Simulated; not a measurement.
# The self-interstitial Sc_i (4-fold void) in MgSc2S4 (Fd-3m) at charge +3, part 2 of 2

Aim: the structure, spin and electronic states of Sc_i (4-fold void) in MgSc2S4 (Fd-3m) with charge +3. The model is a cell of 56 host atoms with 1 Sc put in.

Plane-wave PAW DFT, PBEsol; relaxation and single points of a defect supercell at fixed charge in a uniform background.

So far: The structure; Relaxing the atoms, PBEsol.

### Step 3. Levels and charges at this geometry

Level of this step: plane-wave PAW DFT, PBEsol; single point of a charged defect supercell on the structure relaxed with PBEsol.

The relaxed structure is kept and the sampling changed to a 2×2×2 shifted mesh. This run also reports how far each state near the gap is spread.

The sampling is now a 2×2×2 shifted mesh.

The input, qp3.point/input.yaml:

```yaml
crystal:
  checkpoint: "../qp3.relax.run"
  host: checkpoint
total_charge: 3
basis:
  ecutwfc: 420
  xc_grid: 2
hamiltonian:
  xc: pbesol
kpoints:
  mp_grid: { grid: [2, 2, 2], shift: [0.5, 0.5, 0.5] }
scf:
  occupations: { method: fermi_dirac, width: 0.01 }
  max_iter: 60
output:
  forces: true
  eigenvalues: true
  charged_corrections:
    epsilon: 6.61
    static_epsilon: 15.67
    defect_position: [0.161988, 0.125, 0.088012]
  eigenstates: { localisation: true }
  populations: true
checkpoint:
  read: "../qp3.relax.run"
  write: "../qp3.point.run"
  compress: false
  write_wavefunctions: false
  write_every: 100000
```

Command:

```console
> dft run input.yaml --threads 4 --pin off --max-ram 14131MiB --backend cpu --events-out ev --progress --plain --runs-dir out
```

Numbers of over 12 decimals in the logs are rounded to 6 here.

Log:

```text
[...]
crystal.checkpoint: the structure is that of <dir>, a `relax` run, at its step 6: its result, under pbesol at a charge of 3 e; 57 atoms read, 0 with a starting moment; crystal.structure_sha256 for this input is
[...]
Crystal: 57 atoms, lattice volume = 1184.527 Å³
Basis set: ecut = 420 eV, 23031 PW (Γ), exchange–correlation on 144×144×144 points (8 copies of the dense FFT grid, shifted against one another)
Bands: 285, of which v1, the nominal top of the filled ones, is band 228 counted from 1 (227 counted from 0)
Symmetry: 1 space group operations
[...]
k-points: 4 of 8 (time reversal used)
[...]
Stability of the state it starts from, as read at its close in the unpolarized treatment: not read negative (Ritz values of 1 − χ₀K, real part plus size of imaginary part, from 1.0 to 1.4, by its mixing steps under no symmetry)
[...]
iter 1 solved again at ethr=1.11e-6 eV; its pass at ethr=3.10e-3 eV (dr2=5.05e-3 eV) is discarded
[...]
SCF iter   7: F=-79632.304068 eV  HF=-79632.304068 eV  |F-HF|=1.00e-8  |Δ(HF+E_count)|=   1.10e-7  Δρ=1.11e-6  dr2=2.73e-8  ethr=2.19e-11  ⟨swp⟩=4.0  Hψ=3693  notcnv=0
SCF 1 converged in 7 iterations: F = -79632.304068 eV  dr2 = 2.73e-8
[...]
SCF converged after 7 iterations
Free energy (F): -79632.304068 eV
[...]
Internal energy: -79632.304068 eV  (E = F + TS)
E sigma→0 (E₀):  -79632.304068 eV
Fermi energy:    6.823311 eV
[...]
--- Forces (eV/Å), atoms counted from 1 ---
  atom   1  Mg     0.00784181     0.00646909     0.00763607
  atom   2  Mg    -0.00876388     0.00159809     0.00242283
  [... 2 atoms left out ...]
  atom   5  Mg    -0.00762510    -0.00678871    -0.00989768
  [... 11 atoms left out ...]
  atom  17  Sc     0.00111448    -0.00300945    -0.00026660
  [... 7 atoms left out ...]
  atom  25  S     -0.00516283     0.00879508     0.01027471
  [... 9 atoms left out ...]
  atom  35  S      0.00263741    -0.01233436    -0.01188509
  [... 1 atom left out ...]
  atom  37  S      0.01172717     0.01135719    -0.00718824
  [... 8 atoms left out ...]
  atom  46  S     -0.01199396     0.00233796    -0.01263110
  [... 2 atoms left out ...]
  atom  49  S     -0.01136288    -0.00940898    -0.00108118
  [... 3 atoms left out ...]
  atom  53  S      0.01009465    -0.00728060     0.00972940
  [... 3 atoms left out ...]
  atom  57  Sc     0.01058890     0.01015260     0.00869441
  max |Σ_I F_I| component: 6.58e-6 eV/Å
--- Charged-cell corrections in eV (Makov–Payne, q = +3.000 e, ε = 6.610 of the electrons, 15.670 with the ions) ---
[...]
E_corr1          = +2.628771  (monopole, q²α_M/2εL)
  F Makov-Payne    = n/a  (the rows are of the electrons' constant alone; dft place-levels tells what screens the charge)
[...]
--- Band table (eV) ---
[...]
[... further k-points left out ...]
--- Löwdin populations: 57 sites ---
  site symbol       q [e]
     0     Mg      8.5272
     1     Mg      8.5457
  [... 2 atoms left out ...]
     4     Mg      8.5273
  [... 11 atoms left out ...]
    16     Sc     10.1509
  [... 7 atoms left out ...]
    24      S      6.6188
  [... 9 atoms left out ...]
    34      S      6.6184
  [... 1 atom left out ...]
    36      S      6.6189
  [... 8 atoms left out ...]
    45      S      6.6183
  [... 2 atoms left out ...]
    48      S      6.6183
  [... 3 atoms left out ...]
    52      S      6.6188
  [... 3 atoms left out ...]
    56     Sc     10.2962
  spilling = 0.004772 (of n_electrons = 456.000000)
```

It took 88 s on 4 threads of Arm Neoverse V1, shared host; peak memory 5.7 GiB; 5.7 min of CPU time.

Under PBEsol at a 2×2×2 shifted mesh the largest force component on this structure is 0.02 eV/Å.

From eigenstates.tsv, first k-point; energies on the run's zero. The participation number counts the atoms that a state is spread over, of 57; bands count from 0.

| spin | band | energy (eV) | occupation | participation | largest share on | share |
| --- | --- | --- | --- | --- | --- | --- |
| both | 222 | 5.630 | 2.00 | 29.2 | S32 | 0.08 |
| both | 223 | 5.630 | 2.00 | 29.2 | S32 | 0.08 |
| both | 224 | 5.725 | 2.00 | 15.5 | S52 | 0.10 |
| both | 225 | 5.829 | 2.00 | 31.0 | S44 | 0.06 |
| both | 226 | 6.048 | 2.00 | 36.3 | S32 | 0.04 |
| both | 227 | 6.048 | 2.00 | 36.3 | S32 | 0.04 |
| both | 228 | 7.529 | 0.00 | 9.2 | Sc57 | 0.30 |
| both | 229 | 7.923 | 0.00 | 15.0 | Sc57 | 0.20 |
| both | 230 | 7.923 | 0.00 | 15.0 | Sc57 | 0.20 |
| both | 231 | 8.291 | 0.00 | 29.6 | Sc22 | 0.06 |
| both | 232 | 8.291 | 0.00 | 29.6 | Sc14 | 0.06 |

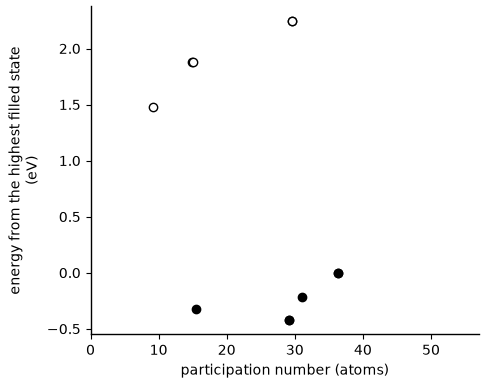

States next to the filling edge at the first k-point: energy against spread. Filled marks are occupied, open marks empty.

Under PBEsol at the first k-point of a 2×2×2 shifted mesh, the highest filled state is spread over 36 of 57 atoms, and the lowest empty one, 1.48 eV above it, is spread over 9 of 57 atoms.

Valence electrons by atom (Löwdin), nearest atoms first, with the excess over far atoms of the same element, which can also hold differences between inequivalent host sites (the log counts sites from 0):

| atom | distance from the centre (Å) | electrons | excess |
| --- | --- | --- | --- |
| Sc57 | 0.54 | 10.296 | 0.154 |
| S25 | 2.23 | 6.619 | -0.043 |
| S49 | 2.24 | 6.618 | -0.044 |
| S53 | 2.65 | 6.619 | -0.044 |
| S46 | 2.65 | 6.618 | -0.044 |
| Mg5 | 2.86 | 8.527 | -0.018 |
| Mg1 | 2.86 | 8.527 | -0.018 |
| S37 | 3.00 | 6.619 | -0.043 |

### Step 4. Outcome

```yaml
charge: +3
total_moment: none, the run has no spin polarisation
energy_gained_in_the_first_finished_relaxation_of_this_state_as_set_up: 4.33 eV, from the start as set up
largest_displacement_from_the_places_given_at_the_start: 0.54 Å
neighbours_of_sc57: S 2.59, S 2.59, S 2.59, S 2.59, S 2.59, S 2.59 Å
highest_filled_state_at_the_first_k_point: spread over 36 of 57 atoms
lowest_empty_state_at_the_first_k_point: 1.48 eV above it, spread over 9 of 57 atoms
```

In words: At charge +3 the cell relaxes by 4.33 eV from its start (a figure that depends in part on that start) in its first finished relaxation; after the last one (PBEsol) atoms stand up to 0.54 Å from the places given at the start; at the first k-point the highest filled state is spread over 36 of 57 atoms and the lowest empty one lies 1.48 eV above it. The energy fell by 4.327 eV from the randomly displaced start; against the sites as typed, Sc57 ends farthest off, by 0.54 Å, once the mean shift is taken out. What this leaves open: PBEsol makes the gap too small and tends to spread out bound carriers.

[Logs are printed without paths, hosts, clocks, repeated set-up lines and the standing remarks that a program may print on its own settings, such as how far it seeks lower states.]

[Hosts, paths, dates, database ids (printed as entryN), source tags and the programs' standing remarks are cut or masked in the printed files.]

[A defect's name tells the site on which it was built; relaxed atoms can leave that site.]

[For some hosts the program warned that the k-mesh of the response run may be too coarse for force constants and the static dielectric constant; such warnings are not shown here.]
